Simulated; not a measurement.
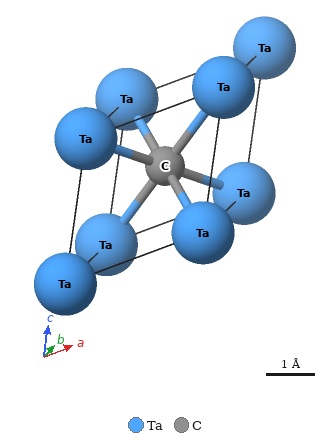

The input geometry (ball-and-stick view of the reduced cell, seen slightly off an axis). Near neighbours in the crystal (not all of them lie inside the picture): Ta has 6 C at 2.23 Å; C has 6 Ta at 2.23 Å.

**Run report: TaC, field-gradient calculation**

TaC (R-3m, 2 atoms in the cell), computed with DFT, PBEsol, PAW with the program's default frozen-core files, scalar-relativistic, no spin polarisation.

The structure derives from an entry of the Crystallography Open Database. It belongs to a series of runs on one base structure; here: equal xy, yz and zx shear strains of +1 %, PAW files.

**Input**
```yaml
crystal:
  lattice:
    - [0.02227, 2.238135, 2.238135]
    - [2.238135, 0.02227, 2.238135]
    - [2.238135, 2.238135, 0.02227]
  atoms:
    - { symbol: Ta, position: [0.0, 0.0, 0.0] }
    - { symbol: C, position: [0.5, 0.5, 0.5] }
kpoints:
  mp_grid: { grid: [13, 13, 13] }
scf:
  occupations: { method: fermi_dirac, width: 0.08 }
hamiltonian:
  xc: pbesol
  pseudopotentials: { kind: paw }
output:
  forces: true
  stress: true
  eigenvalues: true
  efg: { contact_densities: true }
  write_density: true
  write_potential: true
  elf: true
  volumetric_format: npy
```

Run as:
```bash
dft run input.yaml --threads 1 --pin off --max-ram 3072MiB --backend cpu --events-out ev --progress --plain --runs-dir out
```

**Output**
```
Ta: output.efg is read without spin–orbit coupling, which moves field gradients at and beside such atoms by some per cent and up to a factor of two; PAW files take it under magnetization.noncollinear and magnetization.spin_orbit
Engine: dft, aarch64-unknown-linux-gnu
Pseudopotentials: kind: paw
Pseudopotential: Ta, paw, valence charge 13, recommended cutoff 420 eV (normal), Ta.paw
Pseudopotential: C, paw, valence charge 4, recommended cutoff 420 eV (normal), C.paw
Functional definition: PBEsol
  exchange = pbesol_x
  correlation = pbesol_c
Crystal: 2 atoms, lattice volume = 22.088 Å³
Basis set: ecut = 420 eV, 423 PW (Γ), exchange–correlation on 48×48×48 points (8 copies of the dense FFT grid, shifted against one another)
Bands: 13, of which v1, the nominal top of the filled ones, is band 9 counted from 1 (8 counted from 0)
Symmetry: 12 space group operations
Space group: R-3m (ITA 166), of the structure as read, at distance tolerance 2.8e-5 Å
k-points: 231 of 2197
Non-local potential: Ta, projectors of the file, l = 0: 3, l = 1: 2, l = 2: 2, l = 3: 1
Non-local potential: C, projectors of the file, l = 0: 2, l = 1: 2, l = 2: 1
PAW form: soft (Blöchl's): semilocal exchange-correlation on the pseudo side does not see the compensation charge
PAW frozen core: Ta, regenerated for the run's functional, and the local potential with it (the file was generated under x = pbe(κ = 0.804, μ = 0.2195149727645171), c = pbe(β = 0.06672455060314922))
PAW frozen core: C, regenerated for the run's functional, and the local potential with it (the file was generated under x = pbe(κ = 0.804, μ = 0.2195149727645171), c = pbe(β = 0.06672455060314922))
PAW one-centre angular grid: Ta, 590 points (default); XC on 64 Gauss nodes
PAW one-centre angular grid: C, 110 points (default); XC on 64 Gauss nodes
Initial density: superposition of atomic densities (neutral atoms: chi_scale 0, normalization atom), corrected by the library's trained network
Initial wavefunctions: pseudopotential atomic-orbital guess
Functional: x = pbesol(κ = 0.804, μ = 0.12345679012345678), c = pbesol(β = 0.046)
SCF iter   1: F=—  HF=-10054.552223 eV  |F-HF|=—  |Δ(HF+E_count)|=         —  Δρ=8.60e-3  dr2=1.95e-2  ethr=1.77e-3  ⟨swp⟩=5.8  Hψ=15782  notcnv=0
preconditioner: auto → none  [metal: Δε(μ)=0.002 eV  Ē_g=10.283 eV  σ=0.080 eV  W_gap=0.00  n_scr=8 (ndim 8)  ℏωp=23.7 eV  f_vac=0.000  D(μ)=0.48/eV (n_scr^D=0)  sad-step TF]
SCF iter   2: F=—  HF=-10054.549565 eV  |F-HF|=—  |Δ(HF+E_count)|=   2.66e-3  Δρ=5.59e-3  dr2=8.76e-3  ethr=1.15e-4  ⟨swp⟩=1.0  Hψ=4852  notcnv=0
SCF iter   3: F=—  HF=-10054.547526 eV  |F-HF|=—  |Δ(HF+E_count)|=   2.04e-3  Δρ=6.11e-4  dr2=4.47e-5  ethr=5.15e-5  ⟨swp⟩=2.1  Hψ=3717  notcnv=0
SCF iter   4: F=—  HF=-10054.547499 eV  |F-HF|=—  |Δ(HF+E_count)|=   2.71e-5  Δρ=1.33e-4  dr2=2.37e-6  ethr=2.63e-7  ⟨swp⟩=2.5  Hψ=5030  notcnv=0
iter 5 did not close the SCF: its close was put off for the readings that it lacked (scf_convergence_deferred on its scf_iter line)
SCF iter   5: F=-10054.547498 eV  HF=-10054.547498 eV  |F-HF|=4.53e-8  |Δ(HF+E_count)|=   6.42e-7  Δρ=1.76e-5  dr2=6.07e-8  ethr=1.39e-8  ⟨swp⟩=2.2  Hψ=3986  notcnv=0
SCF iter   6: F=-10054.547498 eV  HF=-10054.547498 eV  |F-HF|=3.62e-10  |Δ(HF+E_count)|=   1.31e-8  Δρ=2.77e-6  dr2=6.35e-10  ethr=3.57e-10  ⟨swp⟩=5.8  Hψ=16096  notcnv=0
SCF 1 converged in 6 iterations: F = -10054.547498 eV  dr2 = 6.35e-10
  greatest PAW one-centre occupation: 1.000 electrons in one spin orbital (limit 2), on the Ta atom at site 0 (counted from 0), in its partial waves of l = 0
SCF converged after 6 iterations
Free energy (F): -10054.547498 eV
Harris-Foulkes:  -10054.547498 eV  (|F-HF|=3.62e-10)
Internal energy: -10054.537224 eV  (E = F + TS)
E sigma→0 (E₀):  -10054.542361 eV
Entropy (-TS):   -0.010274 eV (-5.137 meV/atom)
Fermi energy:    19.884441 eV
--- Per-component energies (eV) ---
  E_band       = -65.996477
  E_kinetic    = 456.673341
  E_local      = -554.315710  (includes V_loc(G=0)·N_el)
  E_nonlocal   = 43.698753
  E_hartree    = 187.710154
  E_xc         = -266.268383
  E_vxc        = -265.205856  (∫ρ·V_xc dr)
  E_paw        = -8367.932627  (= ΣΔE_a)
  E_vpaw       = -122.267231  (= ΣTr[D̂ρ^β])
  E_aug_tail   = 0.000147  (compensation charges beyond the density's cutoff)
  E_ewald      = -1554.337646
  E_core_change = 0.234747  (= ΣΔE_core)
  E_smearing   = -0.010274  (= −TS)
  E_closure    = 0.000000  (closes the sum)
  Σ components = -10054.547498   (vs F -10054.547498, Δ=0.00e0)
--- Forces (eV/Å), atoms counted from 1 ---
  atom   1  Ta     0.00000000     0.00000000    -0.00000000
  atom   2  C      0.00000000     0.00000000    -0.00000000
  max |Σ_I F_I| component: 1.16e-29 eV/Å
--- Stress (GPa, compression-positive) ---
       -3.200697      -1.895160      -1.895160
       -1.895160      -3.200697      -1.895160
       -1.895160      -1.895160      -3.200697
  P = ⅓ Tr σ = -3.2007 GPa (-32.007 kbar)
--- PAW observables at the nuclei: V_zz in 10²¹ V/m², potentials from the cell's mean, atoms counted from 1 ---
  atom   1  Ta V_zz =    +0.502687   η = 0.0000   by run symmetry: allowed
            electrostatic potential = -14500.455430 V   contact ρ = 8144139.112068 e/Å³
  atom   2  C  V_zz =    +0.053131   η = 0.0000   by run symmetry: allowed
            electrostatic potential = -430.500877 V   contact ρ = 861.323162 e/Å³
--- Band table (eV; the first three rows and the last of 231) ---
  k-point 0: bands = ["-48.7986", "-15.0854", "-15.0640", "-15.0640", "5.1107", "18.3742", "18.5973", "18.5973", "19.3507", "19.4708", "19.4708", "20.5334", "20.5334"]
  k-point 1: bands = ["-48.7959", "-15.1123", "-15.0859", "-15.0689", "5.2786", "17.7616", "18.0156", "18.1900", "18.9456", "19.0504", "19.9039", "21.6691", "21.6948"]
  k-point 2: bands = ["-48.7883", "-15.2328", "-15.0988", "-15.0824", "5.7626", "16.4376", "16.9147", "17.0638", "19.2864", "19.4323", "20.3530", "23.3999", "23.4165"]
  k-point 230: bands = ["-48.7533", "-15.7723", "-15.1659", "-15.1402", "9.3832", "11.3019", "14.5773", "14.5795", "22.2585", "22.4462", "23.3341", "25.9209", "29.2806"]
```

**File rho_z.tsv**
```
# z_ang	rho[e/angstrom^3]
# format = dft-planar-average/11
# lattice	0.022270000	2.238135000	2.238135000
# lattice	2.238135000	0.022270000	2.238135000
# lattice	2.238135000	2.238135000	0.022270000
# sites	2
# site	73	0.000000000	0.000000000	0.000000000
# site	6	2.249270000	2.249270000	2.249270000
0.000000	1.117502e0
0.131887	1.108677e0
0.263773	1.076421e0
0.395660	1.010504e0
0.527547	9.103307e-1
0.659433	7.919036e-1
0.791320	6.811720e-1
0.923206	6.003446e-1
1.055093	5.580017e-1
1.186980	5.474010e-1
1.318866	5.525094e-1
1.450753	5.590426e-1
1.582640	5.613749e-1
1.714526	5.590426e-1
1.846413	5.525094e-1
1.978300	5.474010e-1
2.110186	5.580017e-1
2.242073	6.003446e-1
2.373959	6.811720e-1
2.505846	7.919036e-1
2.637733	9.103307e-1
2.769619	1.010504e0
2.901506	1.076421e0
3.033393	1.108677e0
```

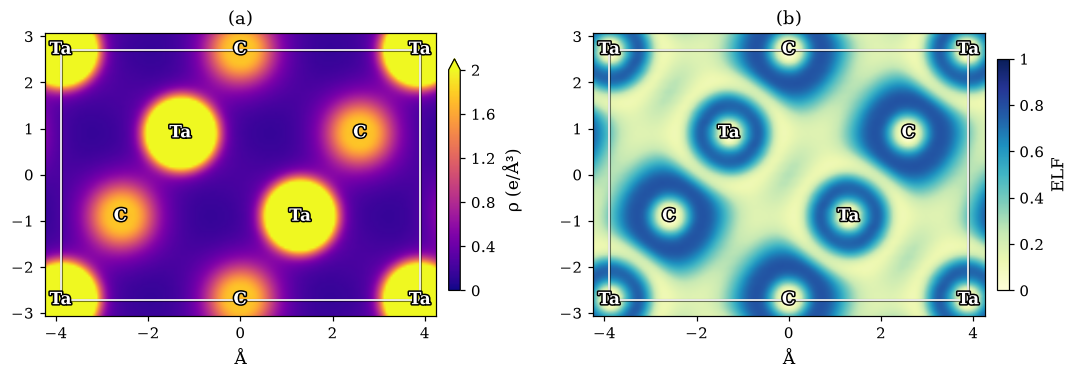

(a) valence pseudo-density; (b) electron localisation function on the (110) plane of the conventional cell. The section cuts through Ta and C sites. Ta–C (2.23 Å): the density is about 0.57 e/Å³ at the midpoint; the ELF is about 0.25 at the midpoint; no shared pair; the contact is polar. Away from the nuclei the density in this plane falls to 0.15 e/Å³ at its lowest. The strong features right at Ta lie inside the PAW spheres (semicore, d or f shells) and say nothing about bonding. In a PAW calculation such maps are meaningful between the atoms, not at the nuclei.

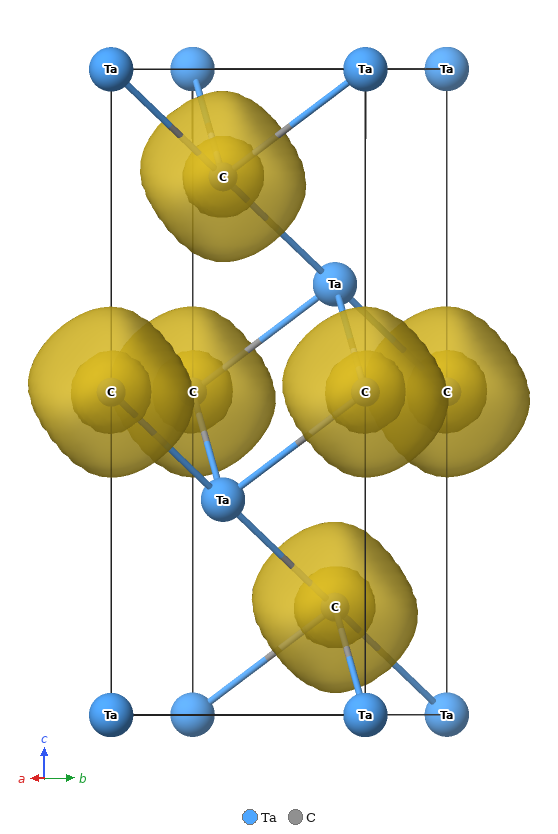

Isosurface of the electron localisation function at 0.65 (yellow), seen at an oblique angle. Only the valence region is drawn (cores and ρ < 0.01 e/Å³ removed). Sticks mark near contacts. The outline is the cell set on symmetry axes. Along the contacts the grid gives the following. Ta–C (2.23 Å): the ELF is about 0.25 at the midpoint; a polar contact without a shared pair, in a metal.

**Summary**

- outcome: converged
- space group (tolerance 0.01 Å): R-3m (166)
- electrons treated: 17
- free energy: −10054.5475 eV
- Fermi energy: 19.884 eV
- pressure: −3.20 GPa
- field gradient V_zz (10²¹ V/m²): Ta 0.50, C 0.0531
- largest force (length of the vector): under 0.001 eV/Å
- hardware: 1 thread of Arm Neoverse V2, 24 GiB of memory available, shared host
- wall time: 5.3 s
- peak memory: 0.4 GiB

**Remarks**

The program warns: the field gradients leave out spin–orbit coupling. Spin–orbit coupling is left out, which matters for Ta.
